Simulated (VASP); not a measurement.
# P on the N site in a supercell of GaN, part 4 of 5

Aim: the formation energy and local structure of P on the N site in GaN. The start is a cell from a database of measured crystal structures.

VASP 6.6.1, plane waves and PAW; the level of theory is named at each step.

So far. Step 4 (Reference P): The run ended after 22 ionic steps, 0.080 eV below its first step, once forces and stress met EDIFFG = -0.02. Step 4 (Reference P): Energy at zero smearing: -23.03365 eV.

The database entry behind the starting cell differs from later determinations by our own check (about 0.3 % short, ideal inner coordinate), so it need not match the best structure at ambient conditions.

### Step 5. Relaxing the atoms

This step: PBEsol; plane waves and PAW (N) (VASP 6.6.1).

System of this step: N2. The cell holds 2 atoms: 2 N. Cell: a = 11.000 Å, b = 11.500 Å, c = 14.000 Å, α = 90.0°, β = 90.0°, γ = 90.0°. Vacuum lies along a, b and c.

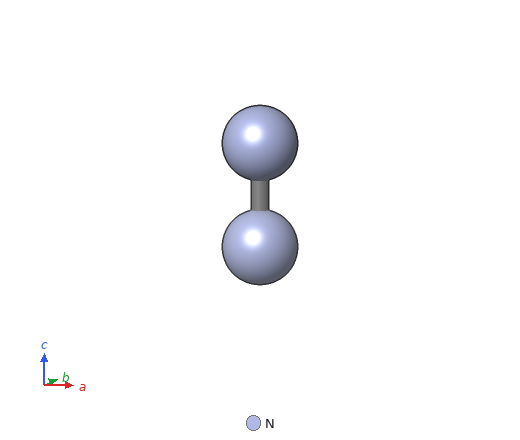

The cell of this step (nitrogen light blue).

The reference for N is the N2 molecule, relaxed in a box at the cutoff of the large cell.

The input, INCAR:

```
SYSTEM = N
PREC = Normal
ENCUT = 400
EDIFF = 1E-05
NELM = 120
ISMEAR = 0
SIGMA = 0.01
LREAL = Auto
ALGO = Fast
GGA = PS
NBANDS = 11
LORBIT = 11
LWAVE = .FALSE.
LCHARG = .FALSE.
NCORE = 8
IBRION = 2
NSW = 20
ISIF = 2
EDIFFG = -0.03
POTIM = 0.4
MAXMIX = 40
ISYM = 0
```

The input, POSCAR:

```
N
1.0
   11.0000000000      0.0000000000      0.0000000000
    0.0000000000     11.5000000000      0.0000000000
    0.0000000000      0.0000000000     14.0000000000
N
2
Direct
    0.5000000000      0.5000000000      0.4607142900
    0.5000000000      0.5000000000      0.5392857100
```

The input, KPOINTS:

```
Automatic mesh
0
Gamma
1 1 1
0 0 0
```

PAW data sets: N (PBE family, release 64).

On the command line:

```
$ mpirun -np 8 vasp_gam
```

Output:

```text
[banner, memory and clock lines left out]
running    8 mpi-ranks, on    1 nodes
 distrk:  each k-point on    8 cores,    1 groups
 distr:  one band on    8 cores,    1 groups

 POSCAR found type information on POSCAR N
 POSCAR found :  1 types and       2 ions
 [... a notice as in an earlier step ...]

 [... a notice as in an earlier step ...]

 [... a notice as in an earlier step ...]

 LDA part: xc-table for (Slater+PW92), standard interpolation
 POSCAR, INCAR and KPOINTS ok, starting setup
 FFT: planning ... GRIDC
 FFT: planning ... GRID_SOFT
 FFT: planning ... GRID
 WAVECAR not read
 entering main loop
       N       E                     dE             d eps       ncg     rms          rms(c)
DAV:   1     0.992230085105E+02    0.99223E+02   -0.21254E+03    30   0.391E+02
DAV:   2     0.104364843738E+02   -0.88787E+02   -0.88537E+02    44   0.739E+01
DAV:   3    -0.161948287208E+02   -0.26631E+02   -0.26593E+02    28   0.767E+01
DAV:   4    -0.178571171676E+02   -0.16623E+01   -0.16605E+01    38   0.239E+01
DAV:   5    -0.178582573124E+02   -0.11401E-02   -0.11401E-02    28   0.596E-01    0.803E+00
RMM:   6    -0.171620062770E+02    0.69625E+00   -0.82054E-01    22   0.588E+00    0.458E+00
RMM:   7    -0.170026224850E+02    0.15938E+00   -0.11164E+00    22   0.663E+00    0.112E+00
RMM:   8    -0.169974251833E+02    0.51973E-02   -0.18784E-01    22   0.313E+00    0.433E-01
RMM:   9    -0.169919824407E+02    0.54427E-02   -0.20253E-02    22   0.110E+00    0.624E-02
RMM:  10    -0.169935707259E+02   -0.15883E-02   -0.70229E-03    22   0.516E-01    0.950E-02
RMM:  11    -0.169945378261E+02   -0.96710E-03   -0.10323E-03    22   0.247E-01    0.200E-02
RMM:  12    -0.169948059461E+02   -0.26812E-03   -0.16821E-04    22   0.828E-02    0.145E-02
RMM:  13    -0.169958150813E+02   -0.10091E-02   -0.16161E-04    21   0.636E-02    0.814E-03
RMM:  14    -0.169959985832E+02   -0.18350E-03   -0.88428E-05    21   0.352E-02    0.495E-03
RMM:  15    -0.169963353317E+02   -0.33675E-03   -0.70192E-05    21   0.393E-02    0.103E-02
RMM:  16    -0.169963574688E+02   -0.22137E-04   -0.18339E-05    18   0.243E-02    0.253E-03
RMM:  17    -0.169964089444E+02   -0.51476E-04   -0.90257E-06    17   0.168E-02    0.390E-03
RMM:  18    -0.169964170558E+02   -0.81114E-05   -0.87073E-07    16   0.614E-03
   1 F= -.16996417E+02 E0= -.16996417E+02  d E =-.169964E+02
 curvature:   0.00 expect dE= 0.000E+00 dE for cont linesearch  0.000E+00
 trial: gam= 0.00000 g(F)=  0.512E+00 g(S)=  0.000E+00 ort = 0.000E+00 (trialstep = 0.100E+01)
 search vector abs. value=  0.512E+00
 bond charge predicted
       N       E                     dE             d eps       ncg     rms          rms(c)
DAV:   1    -0.155940265877E+02    0.14024E+01   -0.10142E+02    22   0.807E+01    0.400E+00
RMM:   2    -0.154155345811E+02    0.17849E+00   -0.80879E-01    22   0.733E+00    0.213E+00
RMM:   3    -0.153874589125E+02    0.28076E-01   -0.10306E-01    22   0.291E+00    0.141E+00
RMM:   4    -0.153613511220E+02    0.26108E-01   -0.31397E-01    22   0.341E+00    0.192E-01
RMM:   5    -0.153706528597E+02   -0.93017E-02   -0.21338E-02    22   0.116E+00    0.161E-01
RMM:   6    -0.153752583912E+02   -0.46055E-02   -0.10911E-02    22   0.599E-01    0.139E-01
RMM:   7    -0.153774486919E+02   -0.21903E-02   -0.19850E-03    23   0.254E-01    0.128E-01
RMM:   8    -0.153779270506E+02   -0.47836E-03   -0.71599E-04    22   0.170E-01    0.454E-02
RMM:   9    -0.153782387173E+02   -0.31167E-03   -0.67741E-04    22   0.146E-01    0.204E-02
RMM:  10    -0.153783711441E+02   -0.13243E-03   -0.68701E-05    21   0.525E-02    0.204E-02
RMM:  11    -0.153783813288E+02   -0.10185E-04   -0.10710E-05    18   0.193E-02    0.153E-02
RMM:  12    -0.153784132740E+02   -0.31945E-04   -0.21960E-05    20   0.288E-02    0.452E-03
RMM:  13    -0.153784242775E+02   -0.11003E-04   -0.53133E-06    17   0.147E-02    0.180E-03
RMM:  14    -0.153784391687E+02   -0.14891E-04   -0.10845E-06    17   0.716E-03    0.109E-03
RMM:  15    -0.153784435846E+02   -0.44159E-05    0.00000E+00    12   0.325E-03
   2 F= -.15378444E+02 E0= -.15378444E+02  d E =0.161797E+01
[...]
3 F= -.17016274E+02 E0= -.17016274E+02  d E =-.198569E-01
 curvature:  -0.08 expect dE=-0.350E-03 dE for cont linesearch -0.350E-03
 ZBRENT: interpolating
 opt :   0.0794  next Energy=   -17.016456 (dE=-0.200E-01)
 bond charge predicted
       N       E                     dE             d eps       ncg     rms          rms(c)
DAV:   1    -0.170164566991E+02   -0.17676E-03   -0.56854E-03    30   0.622E-01    0.404E-02
RMM:   2    -0.170164289491E+02    0.27750E-04   -0.89469E-05    22   0.604E-02    0.223E-02
RMM:   3    -0.170164294203E+02   -0.47121E-06   -0.10372E-05    18   0.237E-02
   4 F= -.17016429E+02 E0= -.17016429E+02  d E =-.200124E-01
 curvature:  -0.04 expect dE=-0.620E-07 dE for cont linesearch -0.620E-07
 trial: gam= 0.00000 g(F)=  0.156E-05 g(S)=  0.000E+00 ort =-0.895E-03 (trialstep = 0.816E+00)
 search vector abs. value=  0.156E-05
 reached required accuracy - stopping structural energy minimisation
```

Run time: 13 s. Hardware: 8 MPI ranks of Intel Xeon Platinum 8488C (Sapphire Rapids), shared host; peak memory 1.4 GiB.

From OUTCAR (step 5):

```text
   k-points           NKPTS =      1   k-points in BZ     NKDIM =      1   number of bands    NBANDS=     11

   ENCUT  =  400.0 eV  29.40 Ry    5.42 a.u.  17.94 18.75 22.83*2*pi/ulx,y,z

   NELECT =      10.0000    total number of electrons

 E-fermi :  -9.9509

 k-point     1 :       0.0000    0.0000    0.0000
  band No.  band energies     occupation
      1     -28.0600      2.00000
      2     -13.4115      2.00000
      3     -11.4886      2.00000
      4     -11.4874      2.00000
      5     -10.0468      2.00000
      6      -2.0894      0.00000
      7      -2.0883      0.00000
      8      -0.1589      0.00000
      9       0.5958      0.00000
     10       0.6218      0.00000
    ...

  Total       -1.0145581     -0.9751351     -1.2215295      0.0000016      0.0000038      0.0000088
  in kB       -0.9178442     -0.8821792     -1.1050858      0.0000015      0.0000034      0.0000079
  external PRESSURE =      -0.9683697 kB  Pullay stress =       0.0000000 kB

 POSITION                                       TOTAL-FORCE (eV/Angst)
 -----------------------------------------------------------------------------------
      5.50000      5.75000      6.44211         0.000004      0.000002      0.004500
      5.50000      5.75000      7.55789        -0.000004     -0.000002     -0.004500
 -----------------------------------------------------------------------------------
    total drift:                               -0.000023      0.000011     -0.000038

  FREE ENERGIE OF THE ION-ELECTRON SYSTEM (eV)
  ---------------------------------------------------
  free  energy   TOTEN  =       -17.0164294203 eV

  energy  without entropy=      -17.0164294203  energy(sigma->0) =      -17.01642942

[... 1 part as in an earlier step ...]

[... 7 further parts left out ...]
```

The steps of the relaxation:

```
step  energy less that of the first step (eV)  largest force (eV/Å)
   1                                   0.0000                2.5754
   2                                   1.6180               14.1302
   3                                  -0.0199                0.2435
   4                                  -0.0200                0.0045
```

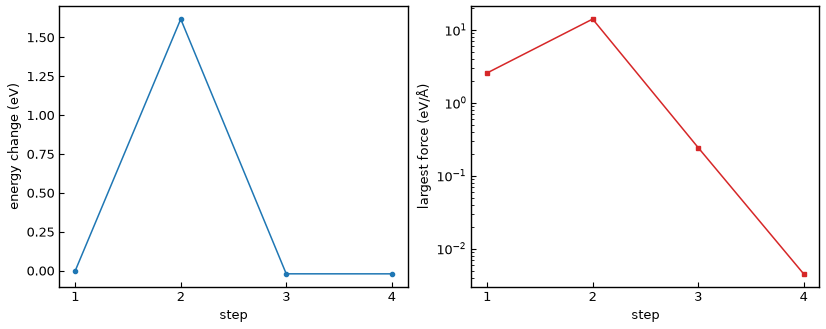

Energy and largest force along the relaxation.

The relaxed structure:

```xyz
2
Lattice="11.0000 0.0000 0.0000 0.0000 11.5000 0.0000 0.0000 0.0000 14.0000" Properties=species:S:1:pos:R:3
N     5.5000    5.7500    6.4421
N     5.5000    5.7500    7.5579
```

Numbers from this step:

```yaml
electronic_cycles: 45
electrons: 10
free_energy_toten: -17.02 eV
gap_between_the_highest_filled_and_lowest_empty_level: 7.957 eV
```

The run ended after 4 ionic steps, 0.020 eV below its first step, once the forces on the free atoms met EDIFFG = -0.03.

Energy at zero smearing: -17.01643 eV.

### Step 6. Reference Ga

This step: PBEsol; plane waves and PAW (Ga) (VASP 6.6.1).

System of this step: Ga. The structure is orthorhombic, space group Cmce (No. 64). The conventional cell has a = 4.432 Å, b = 7.598 Å, c = 4.556 Å, α = 90.00°, β = 90.00°, γ = 90.00°. Nearest to Ga lie 7 Ga at 2.49 to 2.75 Å.

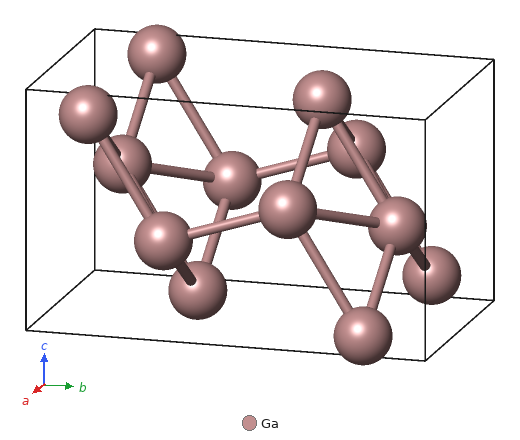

The cell of this step (gallium pink). Some periodic images of atoms are drawn too.

Ga is not exchanged here; its energy serves the host's formation enthalpy.

The input, INCAR:

```
SYSTEM = Ga
PREC = Normal
ENCUT = 400
EDIFF = 1E-05
NELM = 120
ISMEAR = 1
SIGMA = 0.1
LREAL = Auto
ALGO = Fast
GGA = PS
NBANDS = 12
LORBIT = 11
LWAVE = .FALSE.
LCHARG = .FALSE.
KPAR = 8
IBRION = 2
NSW = 25
ISIF = 3
EDIFFG = -0.02
POTIM = 0.4
```

The input, POSCAR:

```
Ga
1.0
    2.2160233304     -3.7989918401      0.0000000000
    2.2160233304      3.7989918401      0.0000000000
    0.0000000000      0.0000000000      4.5555035300
Ga
4
Direct
    0.6556957200      0.3443042800      0.4154013900
    0.8443042800      0.1556957200      0.9154013900
    0.3443042800      0.6556957200      0.5845986100
    0.1556957200      0.8443042800      0.0845986100
```

The input, KPOINTS:

```
Automatic mesh
0
Gamma
7 7 6
0 0 0
```

The projector-augmented-wave data sets are Ga (PBE family, release 64).

On the command line:

```
$ mpirun -np 8 vasp_std
```

Output:

```text
[banner, memory and clock lines left out]
running    8 mpi-ranks, on    1 nodes
 distrk:  each k-point on    1 cores,    8 groups
 distr:  one band on    1 cores,    1 groups

 POSCAR found type information on POSCAR Ga
 POSCAR found :  1 types and       4 ions
 [... a notice as in an earlier step ...]

 [... a notice as in an earlier step ...]

 [... a notice as in an earlier step ...]

 LDA part: xc-table for (Slater+PW92), standard interpolation
 POSCAR, INCAR and KPOINTS ok, starting setup
 FFT: planning ... GRIDC
 FFT: planning ... GRID_SOFT
 FFT: planning ... GRID
 WAVECAR not read
 entering main loop
       N       E                     dE             d eps       ncg     rms          rms(c)
DAV:   1     0.184600423376E+02    0.18460E+02   -0.37338E+03  1536   0.641E+02
DAV:   2    -0.122592862704E+02   -0.30719E+02   -0.29607E+02  1932   0.944E+01
DAV:   3    -0.135104531214E+02   -0.12512E+01   -0.12375E+01  2040   0.195E+01
DAV:   4    -0.135180938350E+02   -0.76407E-02   -0.76339E-02  1772   0.142E+00
DAV:   5    -0.135181199669E+02   -0.26132E-04   -0.26131E-04  1968   0.781E-02    0.521E+00
RMM:   6    -0.134183390257E+02    0.99781E-01   -0.10215E-02  1536   0.935E-01    0.303E+00
RMM:   7    -0.133543622154E+02    0.63977E-01   -0.29046E-02  1536   0.150E+00    0.237E-01
RMM:   8    -0.133544307901E+02   -0.68575E-04   -0.12120E-03  1536   0.279E-01    0.333E-02
RMM:   9    -0.133544367277E+02   -0.59376E-05   -0.83867E-05  1514   0.593E-02
   1 F= -.13354437E+02 E0= -.13354366E+02  d E =-.133544E+02
 curvature:   0.00 expect dE= 0.000E+00 dE for cont linesearch  0.000E+00
 trial: gam= 0.00000 g(F)=  0.114E-03 g(S)=  0.934E-03 ort = 0.000E+00 (trialstep = 0.100E+01)
 search vector abs. value=  0.105E-02
 bond charge predicted
       N       E                     dE             d eps       ncg     rms          rms(c)
DAV:   1    -0.133551426054E+02   -0.71182E-03   -0.59680E-03  1924   0.406E-01    0.735E-02
RMM:   2    -0.133550169255E+02    0.12568E-03   -0.12987E-04  1535   0.756E-02    0.399E-02
RMM:   3    -0.133549488149E+02    0.68111E-04   -0.81646E-05  1536   0.495E-02    0.709E-03
RMM:   4    -0.133549485082E+02    0.30667E-06   -0.52353E-06   963   0.142E-02
   2 F= -.13354949E+02 E0= -.13354849E+02  d E =-.511781E-03
 trial-energy change:   -0.000512  1 .order   -0.000555   -0.001048   -0.000062
 step:   1.0881(harm=  1.0628)  dis= 0.00110  next Energy=   -13.354951 (dE=-0.514E-03)
 bond charge predicted
       N       E                     dE             d eps       ncg     rms          rms(c)
DAV:   1    -0.133549513552E+02   -0.25403E-05   -0.43942E-05  1932   0.359E-02    0.623E-03
RMM:   2    -0.133549499291E+02    0.14261E-05   -0.10608E-06   702   0.678E-03
   3 F= -.13354950E+02 E0= -.13354849E+02  d E =-.513201E-03
 curvature:  -0.45 expect dE=-0.634E-04 dE for cont linesearch -0.163E-07
 trial: gam= 0.13001 g(F)=  0.496E-04 g(S)=  0.929E-04 ort = 0.619E-05 (trialstep = 0.102E+01)
 search vector abs. value=  0.162E-03
 reached required accuracy - stopping structural energy minimisation
```

Run time: 7.6 s. Hardware: 8 MPI ranks; peak memory 1.3 GiB.

OUTCAR, selected parts (step 6):

```text
   k-points           NKPTS =     64   k-points in BZ     NKDIM =     64   number of bands    NBANDS=     12

   ENCUT  =  400.0 eV  29.40 Ry    5.42 a.u.   7.17  7.17  7.43*2*pi/ulx,y,z

   NELECT =      12.0000    total number of electrons

 E-fermi :   2.3375

 k-point     1 :       0.0000    0.0000    0.0000
  band No.  band energies     occupation
    ...
      2      -2.0815      2.00000
      3      -1.6746      2.00000
      4       0.6020      2.00000
      5       0.8260      2.00000
      6       1.5262      2.00000
      7       3.2636     -0.00000
      8       3.2825     -0.00000
      9       3.4095     -0.00000
     10       7.5285      0.00000
     11       7.6831      0.00000
    ...

  Total       -0.0690292      0.0435613     -0.0544723      0.0000000      0.0000000      0.0000000
  in kB       -1.4341609      0.9050354     -1.1317253      0.0000000      0.0000000      0.0000000
  external PRESSURE =      -0.5536169 kB  Pullay stress =       0.0000000 kB

 POSITION                                       TOTAL-FORCE (eV/Angst)
 -----------------------------------------------------------------------------------
      2.21992     -1.18485      1.89475         0.000000      0.017916     -0.000397
      2.21992     -2.62372      4.17502         0.000000     -0.017916     -0.000397
      2.21992      1.18485      2.66578         0.000000     -0.017916      0.000397
      2.21992      2.62372      0.38552         0.000000      0.017916      0.000397
 -----------------------------------------------------------------------------------
    total drift:                               -0.000000     -0.000000     -0.000000

  FREE ENERGIE OF THE ION-ELECTRON SYSTEM (eV)
  ---------------------------------------------------
  free  energy   TOTEN  =       -13.3549499291 eV

  energy  without entropy=      -13.3546463132  energy(sigma->0) =      -13.35484872

[... 3 parts as in an earlier step ...]

[... 13 further parts left out ...]
```

The k-mesh is coarse for a metal.

Relaxation path:

```
step  energy less that of the first step (eV)  largest force (eV/Å)  pressure (GPa)  volume (Å³)
   1                                   0.0000                0.0272            0.36        76.70
   2                                  -0.0005                0.0202           -0.04        77.08
   3                                  -0.0005                0.0179           -0.06        77.12
```

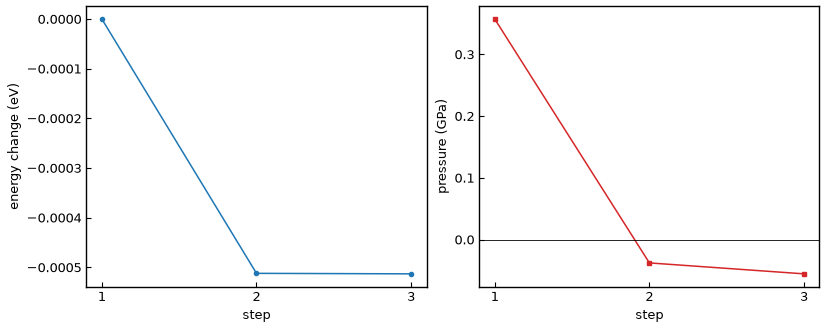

Energy and pressure along the relaxation.

```
conventional cell, symmetrised  before  after  change
                         a (Å)   4.432  4.440  +0.2 %
                         b (Å)   7.598  7.617  +0.3 %
                         c (Å)   4.556  4.561  +0.1 %
              volume (Å³/atom)   19.18  19.28  +0.5 %
```

Final coordinates:

```xyz
4
Lattice="2.2199 -3.8086 0.0000 2.2199 3.8086 0.0000 0.0000 0.0000 4.5605" Properties=species:S:1:pos:R:3 pbc="T T T"
Ga    2.2199   -1.1849    1.8948
Ga    2.2199   -2.6237    4.1750
Ga    2.2199    1.1849    2.6658
Ga    2.2199    2.6237    0.3855
```

This step gave:

```
electronic cycles       : 15
electrons               : 12
free energy (TOTEN)     : -13.35 eV
energy at zero smearing : -13.35 eV
Fermi energy            : 2.337 eV
```

The run ended after 3 ionic steps, 0.001 eV below its first step, once forces and stress met EDIFFG = -0.02.

Energy at zero smearing: -13.35485 eV.

(Continued in part 5 of 5.)

[Lines on the potential files, build, host, timing and source positions are cut from VASP's logs without a mark.]

[Logs are printed without paths, hosts, clocks, repeated set-up lines and the standing remarks that a program may print on its own settings, such as how far it seeks lower states.]

[Hosts, paths, dates, database ids (printed as entryN), source tags and the programs' standing remarks are cut or masked in the printed files.]

[Runs that stopped without an error message from VASP are left out.]

[In band tables of VASP the shares of atoms and orbitals are scaled to a sum of 1 inside the atoms' spheres.]
